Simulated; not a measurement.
## Geometry relaxation, with input and output: Ta$_{23}$SbN$_{24}$ (part 1 of 3)

- system: Ta$_{23}$SbN$_{24}$ (defect cell, 48 atoms in the cell)
- method: DFT PBE, scalar-relativistic, plane waves, PAW, spin-polarised

The structure derives from an entry of the Crystallography Open Database.

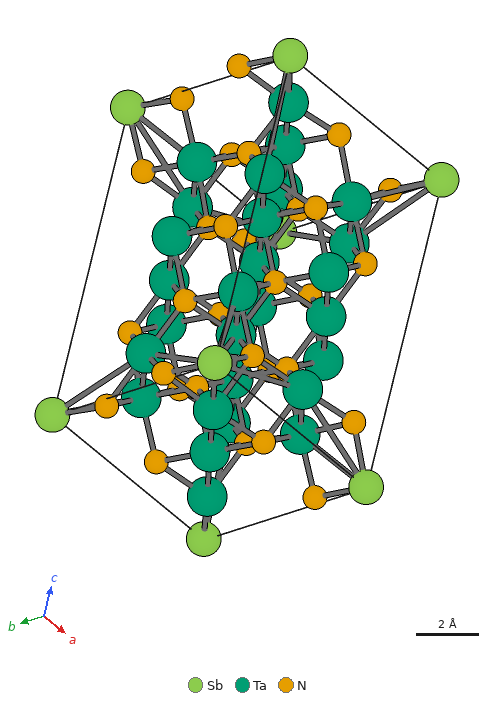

Fig. 1: The structure as given in the input (ball-and-stick view of the cell of the calculation, seen at an oblique angle). An atom can appear more than once, as a periodic image.

The input
```yaml
crystal:
  lattice:
    - [-4.572, 2.639645, 4.918]
    - [4.572, -2.639645, 4.918]
    - [4.572, 7.918936, -4.918]
  atoms:
    - { symbol: Sb, position: [-0.0062222357, -0.0014118856, 0.00051916], spin: 0.5 }
    - { symbol: Ta, position: [0.5, 0.5, 0.0] }
    - { symbol: Ta, position: [0.3300505382, 0.8413044715, 0.1651942769] }
    - { symbol: Ta, position: [0.8319315539, 0.3292786402, 0.1622992984] }
    - { symbol: Ta, position: [0.666667, 0.666667, 0.333333] }
    - { symbol: Ta, position: [0.1647733125, 0.1665079724, 0.3301042913] }
    - { symbol: Ta, position: [0.0, 0.5, 0.5] }
    - { symbol: Ta, position: [0.5, 0.0, 0.5] }
    - { symbol: Ta, position: [0.333333, 0.333333, 0.666667] }
    - { symbol: Ta, position: [0.8372370175, 0.8364609602, 0.6670068512] }
    - { symbol: Ta, position: [0.6710148344, 0.1694433822, 0.8275159077] }
    - { symbol: Ta, position: [0.1785327824, 0.6719530746, 0.8422670958] }
    - { symbol: Ta, position: [0.2501043115, 0.2445674125, -0.0069396763] }
    - { symbol: Ta, position: [0.7491357623, 0.7481344911, -0.0021818409] }
    - { symbol: Ta, position: [0.583333, 0.083333, 0.166667] }
    - { symbol: Ta, position: [0.083333, 0.583333, 0.166667] }
    - { symbol: Ta, position: [0.916667, 0.916667, 0.333333] }
    - { symbol: Ta, position: [0.416667, 0.416667, 0.333333] }
    - { symbol: Ta, position: [0.25, 0.75, 0.5] }
    - { symbol: Ta, position: [0.75, 0.25, 0.5] }
    - { symbol: Ta, position: [0.583333, 0.583333, 0.666667] }
    - { symbol: Ta, position: [0.083333, 0.083333, 0.666667] }
    - { symbol: Ta, position: [0.916667, 0.416667, 0.833333] }
    - { symbol: Ta, position: [0.416667, 0.916667, 0.833333] }
    - { symbol: "N", position: [0.2966370856, 0.1268413581, 0.1680250394], spin: 0.5 }
    - { symbol: "N", position: [0.791666, 0.625, 0.166667] }
    - { symbol: "N", position: [0.625, 0.958334, 0.333333] }
    - { symbol: "N", position: [0.125, 0.458334, 0.333333] }
    - { symbol: "N", position: [0.958333, 0.791667, 0.5] }
    - { symbol: "N", position: [0.458333, 0.291667, 0.5] }
    - { symbol: "N", position: [0.291666, 0.625, 0.666667] }
    - { symbol: "N", position: [0.791666, 0.125, 0.666667] }
    - { symbol: "N", position: [0.625, 0.458334, 0.833333] }
    - { symbol: "N", position: [0.1261512087, 0.951929807, 0.8380893252], spin: 0.5 }
    - { symbol: "N", position: [0.9675378016, 0.2917723012, 0.0057776187], spin: 0.5 }
    - { symbol: "N", position: [0.458333, 0.791667, 0.0] }
    - { symbol: "N", position: [0.375, 0.541666, 0.166667] }
    - { symbol: "N", position: [0.8735716807, 0.0411309656, 0.170212264], spin: 0.5 }
    - { symbol: "N", position: [0.708334, 0.375, 0.333333] }
    - { symbol: "N", position: [0.208334, 0.875, 0.333333] }
    - { symbol: "N", position: [0.041667, 0.208333, 0.5] }
    - { symbol: "N", position: [0.541667, 0.708333, 0.5] }
    - { symbol: "N", position: [0.375, 0.041666, 0.666667] }
    - { symbol: "N", position: [0.875, 0.541666, 0.666667] }
    - { symbol: "N", position: [0.7128245909, 0.8755725791, 0.836630794], spin: 0.5 }
    - { symbol: "N", position: [0.208334, 0.375, 0.833333] }
    - { symbol: "N", position: [0.0406945104, 0.7074243193, -0.001193307], spin: 0.5 }
    - { symbol: "N", position: [0.541667, 0.208333, 0.0] }
magnetization:
  spin_polarized: true
basis:
  ecutwfc: 420
  fft_grid_basis: typed
kpoints:
  mp_grid: { grid: [2, 2, 2] }
hamiltonian:
  xc: pbe
  pseudopotentials: { kind: paw }
scf:
  occupations: { method: gaussian, width: 0.05 }
output:
  forces: true
  stress: false
  eigenvalues: false
  bader: false
  write_density: false
  volumetric_format: npy
  populations: true
relax:
  adjacent_minimum: "off"
  max_steps: 30
  f_tol: 0.05
```

Launch command:
```bash
dft run input.yaml --threads 8 --pin off --max-ram 16384MiB --backend cpu --events-out ev --progress --plain --runs-dir out
```

The program's output
```
settings of this run that can trade accuracy for cost: output.eigenvalues: false. Do not mix this run's numbers with those of runs without the same settings; the input reference describes each key
Engine: dft, x86_64-unknown-linux-gnu
Pseudopotentials: kind: paw
Pseudopotential: Sb, paw, valence charge 15, recommended cutoff 420 eV (normal), Sb.paw
Pseudopotential: Ta, paw, valence charge 13, recommended cutoff 420 eV (normal), Ta.paw
Pseudopotential: N, paw, valence charge 5, recommended cutoff 420 eV (normal), N.paw
Functional definition: PBE
  parameter kappa = 0.804
  parameter beta = 0.06672455060314922
  exchange = pbe_x(kappa = kappa, mu = beta*pi^2/3)
  correlation = pbe_c(beta = beta)
Crystal: 48 atoms, lattice volume = 474.821 Å³
Basis set: ecut = 420 eV, 9315 PW (Γ), exchange–correlation on 100×100×144 points (8 copies of the dense FFT grid, shifted against one another)
Bands: 267, of which v1, the nominal top of the filled ones, is band 217 counted from 1 (216 counted from 0)
Symmetry: 1 space group operations
Space group: P1 (ITA 1), of the structure as read, at distance tolerance 7.8e-5 Å
Magnetic group: BNS 1.1 (UNI 1), of the structure as read, at distance tolerance 7.8e-5 Å
k-points: 8
Non-local potential: Sb, projectors of the file, l = 0: 2, l = 1: 2, l = 2: 2, l = 3: 2
Non-local potential: Ta, projectors of the file, l = 0: 3, l = 1: 2, l = 2: 2, l = 3: 1
Non-local potential: N, projectors of the file, l = 0: 2, l = 1: 2, l = 2: 1
PAW form: soft (Blöchl's): semilocal exchange-correlation on the pseudo side does not see the compensation charge
PAW one-centre angular grid: Sb, 590 points (default); XC on 64 Gauss nodes
PAW one-centre angular grid: Ta, 590 points (default); XC on 64 Gauss nodes
PAW one-centre angular grid: N, 110 points (default); XC on 64 Gauss nodes
Initial density: superposition of atomic densities (chi_scale 0.1, normalization cell, long waves kept (reshape's long-wave potential 0.32 eV rms))
Starting moments: Σ|m| = 3.5 μB on 7 of 48 sites
Initial wavefunctions: pseudopotential atomic-orbital guess
Functional: x = pbe(κ = 0.804, μ = 0.2195149727645171), c = pbe(β = 0.06672455060314922)
SCF iter   1: F=—  HF=-244141.105034 eV  |F-HF|=—  |Δ(HF+E_count)|=         —  Δρ=4.62e-2 (↑4.62e-2 ↓3.88e-2)  dr2=1.42e2  dr2_m=5.07e-1  M=0.516 μB ∫|m|=0.837 μB  β_m=0.30  ethr=3.10e-3  ⟨swp⟩=6.0  Hψ=15776  notcnv=0  defer=226
Mixer restart at iter 1: flushing history
preconditioner: auto → Kerker (q_TF=auto, 2.688 Å⁻¹)  [metal: Δε(μ)=0.017 eV  Ē_g=10.891 eV  σ=0.050 eV  W_gap=0.18  n_scr=154 (ndim 8)  ℏωp=26.9 eV  f_vac=0.000  D(μ)=23.27/eV (n_scr^D=204)]
spin=Collinear: Kerker preconditioning applied to the charge; magnetization (m = ρ↑ − ρ↓) channel mixes plain (no charge-response kernel on spin).
SCF iter   2: F=—  HF=-244138.027627 eV  |F-HF|=—  |Δ(HF+E_count)|=    3.08e0  Δρ=3.08e-2 (↑3.08e-2 ↓2.71e-2)  dr2=6.21e1  dr2_m=3.02e-1  M=0.552 μB ∫|m|=0.703 μB  β_m=0.58  ethr=3.10e-3  ⟨swp⟩=2.0  Hψ=5425  notcnv=0  defer=635
SCF iter   3: F=—  HF=-244144.837098 eV  |F-HF|=—  |Δ(HF+E_count)|=    6.81e0  Δρ=1.12e-2 (↑9.20e-3 ↓1.12e-2)  dr2=3.39e0  dr2_m=2.39e-2  M=0.324 μB ∫|m|=0.367 μB  β_m=0.73  ethr=3.10e-3  ⟨swp⟩=3.1  Hψ=6579  notcnv=0  defer=635
SCF iter   4: F=—  HF=-244145.708397 eV  |F-HF|=—  |Δ(HF+E_count)|=   8.71e-1  Δρ=3.85e-3 (↑3.85e-3 ↓3.70e-3)  dr2=3.29e-1  dr2_m=7.46e-4  M=0.113 μB ∫|m|=0.136 μB  β_m=0.72  ethr=7.81e-4  ⟨swp⟩=3.1  Hψ=7031  notcnv=0  defer=663
SCF iter   5: F=—  HF=-244145.748656 eV  |F-HF|=—  |Δ(HF+E_count)|=   4.03e-2  Δρ=1.53e-3 (↑1.53e-3 ↓1.42e-3)  dr2=3.86e-2  dr2_m=1.45e-4  M=0.071 μB ∫|m|=0.082 μB  β_m=0.86  ethr=7.58e-5  ⟨swp⟩=2.0  Hψ=5908  notcnv=0  defer=663
SCF iter   6: F=—  HF=-244145.791779 eV  |F-HF|=—  |Δ(HF+E_count)|=         —  Δρ=4.71e-4 (↑4.70e-4 ↓4.71e-4)  dr2=1.04e-2  dr2_m=1.29e-5  M=0.040 μB ∫|m|=0.044 μB  β_m=0.86  ethr=8.90e-6  ⟨swp⟩=2.0  Hψ=6278  notcnv=0  defer=663
SCF iter   7: F=—  HF=-244145.791349 eV  |F-HF|=—  |Δ(HF+E_count)|=   4.29e-4  Δρ=2.02e-4 (↑1.85e-4 ↓2.02e-4)  dr2=1.31e-3  dr2_m=5.43e-6  M=0.026 μB ∫|m|=0.029 μB  β_m=0.89  ethr=2.39e-6  ⟨swp⟩=2.2  Hψ=5392  notcnv=0  defer=663
SCF iter   8: F=—  HF=-244145.791304 eV  |F-HF|=—  |Δ(HF+E_count)|=   4.53e-5  Δρ=9.68e-5 (↑9.56e-5 ↓9.68e-5)  dr2=3.83e-4  dr2_m=2.05e-6  M=0.019 μB ∫|m|=0.020 μB  β_m=0.94  ethr=3.03e-7  ⟨swp⟩=2.0  Hψ=5856  notcnv=0  defer=663
SCF iter   9: F=—  HF=-244145.791286 eV  |F-HF|=—  |Δ(HF+E_count)|=   1.83e-5  Δρ=4.31e-5 (↑4.31e-5 ↓4.29e-5)  dr2=6.40e-5  dr2_m=6.29e-7  M=0.011 μB ∫|m|=0.012 μB  β_m=0.91  ethr=8.82e-8  ⟨swp⟩=1.5  Hψ=4331  notcnv=0  defer=663
SCF iter  10: F=-244145.791278 eV  HF=-244145.791280 eV  |F-HF|=2.01e-6  |Δ(HF+E_count)|=   5.62e-6  Δρ=1.20e-5 (↑1.20e-5 ↓1.15e-5)  dr2=3.45e-6  dr2_m=1.80e-7  M=0.006 μB ∫|m|=0.006 μB  ethr=1.44e-8  ⟨swp⟩=1.2  Hψ=10616  notcnv=0
WARN: the starting moments were not kept: the SCF closed with an absolute magnetisation of 6.3e-3 μB, where they sum to 3.5 μB in size (7 sites). That is at most 0.1 of that sum. Measured as dr2_m measures the in/out step, that magnetisation stands 5.5e-7 eV from none, at or under the dr2_threshold of 6.3e-5 eV: it is no larger than a step whose dr2_m would equal this threshold. The system may hold no moment; this SCF shows only that its start led to no more than that. To try another start: raise the starting moments (crystal.atoms[].spin, magnetization.per_species, magnetization.initial_magnetization, or on a non-collinear deck that types none of these the spinor_matrix: blocks that start its atoms; where the total moment is fixed, keep their sum and leave initial_magnetization as it is; typed ones take the place of any that the run laid by itself, positive ones on a crystal's lanthanoids without a Hubbard term where scf.initial_density.shell_occupations: [] is typed) or, if the notice of its spin-set hold's release reads "site moments contracting" or "site moments show no strong build", lengthen the hold (scf.mixing.spin_hold: { on: { confirm: 4 } }). Each may lead to a state that holds a moment. A second SCF, from the converged charge density, with the starting moments and any scf.initial_density.shell_occupations laid on it anew, would have followed, and was not run: the deck does not ask for one (magnetization.retry_lost_moments is false, the default). To let it run, set magnetization.retry_lost_moments: true and run the deck again, where that key's refused combinations let it; where memory then withholds it, that run's warning says so.
SCF 1 converged in 10 iterations: F = -244145.791278 eV  dr2 = 3.45e-6
  greatest PAW one-centre occupation: 0.999 electrons in one spin orbital (limit 2), on the Ta atom at site 13 (counted from 0), in its partial waves of l = 0
relax step   1: F+E_penalty+E_count = -244145.79127830 eV  Δ(F+E_penalty+E_count) = +0.000e0 eV  max|allowed force component| = 2.508e0 eV/Å  Δτ_max = 0.0000 Å  (10 SCF iters, dr2 threshold 6.25e-5 eV, accepted)
Initial density: handed on by an earlier stage of this run
Starting moments: Σ|m| = 3.5 μB on 7 of 48 sites; this step starts from the density that it was given
Initial wavefunctions: those handed on with the density
iter 1 solved again at ethr=4.54e-4 eV; its pass at ethr=3.10e-3 eV (dr2=1.97e0 eV) is discarded
SCF iter   1: F=—  HF=-244147.254288 eV  |F-HF|=—  |Δ(HF+E_count)|=         —  Δρ=6.67e-3 (↑6.44e-3 ↓6.67e-3)  dr2=1.95e0  dr2_m=1.12e-2  M=-0.009 μB ∫|m|=0.069 μB  β_m=0.30  ethr=4.54e-4  ⟨swp⟩=1.5  Hψ=12906  notcnv=0  defer=644
preconditioner: auto → Kerker (q_TF=auto, 2.688 Å⁻¹)  [metal: Δε(μ)=0.003 eV  Ē_g=10.211 eV  σ=0.050 eV  W_gap=0.03  n_scr=154 (ndim 8)  ℏωp=26.4 eV  f_vac=0.000  D(μ)=33.95/eV (n_scr^D=364)]
spin=Collinear: Kerker preconditioning applied to the charge; magnetization (m = ρ↑ − ρ↓) channel mixes plain (no charge-response kernel on spin).
SCF iter   2: F=—  HF=-244147.156660 eV  |F-HF|=—  |Δ(HF+E_count)|=   9.76e-2  Δρ=4.56e-3 (↑4.38e-3 ↓4.56e-3)  dr2=8.62e-1  dr2_m=6.18e-3  M=-0.007 μB ∫|m|=0.052 μB  β_m=0.58  ethr=4.50e-4  ⟨swp⟩=1.1  Hψ=4273  notcnv=0  defer=646
SCF iter   3: F=—  HF=-244147.049409 eV  |F-HF|=—  |Δ(HF+E_count)|=   1.07e-1  Δρ=1.13e-3 (↑1.11e-3 ↓1.13e-3)  dr2=6.82e-2  dr2_m=2.65e-4  M=-0.004 μB ∫|m|=0.014 μB  β_m=0.71  ethr=1.99e-4  ⟨swp⟩=2.1  Hψ=4751  notcnv=0  defer=648
SCF iter   4: F=—  HF=-244147.034663 eV  |F-HF|=—  |Δ(HF+E_count)|=   1.47e-2  Δρ=3.91e-4 (↑3.91e-4 ↓3.91e-4)  dr2=5.68e-3  dr2_m=1.08e-5  M=-0.002 μB ∫|m|=0.004 μB  β_m=0.82  ethr=1.57e-5  ⟨swp⟩=2.0  Hψ=6295  notcnv=0  defer=648
SCF iter   5: F=—  HF=-244147.034287 eV  |F-HF|=—  |Δ(HF+E_count)|=   3.76e-4  Δρ=1.64e-4 (↑1.61e-4 ↓1.64e-4)  dr2=8.46e-4  dr2_m=3.73e-6  M=-0.001 μB ∫|m|=0.002 μB  β_m=0.88  ethr=1.31e-6  ⟨swp⟩=2.0  Hψ=5778  notcnv=0  defer=648
SCF iter   6: F=-244147.034172 eV  HF=-244147.034233 eV  |F-HF|=6.09e-5  |Δ(HF+E_count)|=   5.47e-5  Δρ=4.52e-5 (↑4.52e-5 ↓4.43e-5)  dr2=8.63e-5  dr2_m=7.93e-8  M=-0.000 μB ∫|m|=0.001 μB  ethr=2.30e-8  ⟨swp⟩=3.0  Hψ=14328  notcnv=0
the starting moments were not kept: the SCF closed with an absolute magnetisation of 7.3e-4 μB, where they sum to 3.5 μB in size (7 sites). That is at most 0.1 of that sum. Measured as dr2_m measures the in/out step, that magnetisation stands 9.7e-9 eV from none, at or under the dr2_threshold of 1.0e-4 eV: it is no larger than a step whose dr2_m would equal this threshold.
SCF 2 converged in 6 iterations: F = -244147.034172 eV  dr2 = 8.63e-5
  greatest PAW one-centre occupation: 0.999 electrons in one spin orbital (limit 2), on the Ta atom at site 8 (counted from 0), in its partial waves of l = 0
relax step   2: F+E_penalty+E_count = -244147.03417171 eV  Δ(F+E_penalty+E_count) = -1.243e0 eV  max|allowed force component| = 1.003e0 eV/Å  Δτ_max = 0.1074 Å  (6 SCF iters, dr2 threshold 1.00e-4 eV, accepted)
[... from here on the SCF iterations and repeated set-up lines of each step are left out, up to the last step ...]
SCF 3 converged in 8 iterations: F = -244148.386054 eV  dr2 = 3.47e-5
relax step   3: F+E_penalty+E_count = -244148.38605413 eV  Δ(F+E_penalty+E_count) = -1.352e0 eV  max|allowed force component| = 2.097e0 eV/Å  Δτ_max = 0.2000 Å  (8 SCF iters, dr2 threshold 6.28e-5 eV, accepted)
SCF 4 converged in 6 iterations: F = -244148.807749 eV  dr2 = 4.45e-5
```

Timing: the run behind this (48 atoms in its input) took 80 s of wall time on 8 threads of AMD EPYC 9R45 (Zen 5), with a peak memory of 5 GiB. The host was shared with other jobs. The program was a development build.
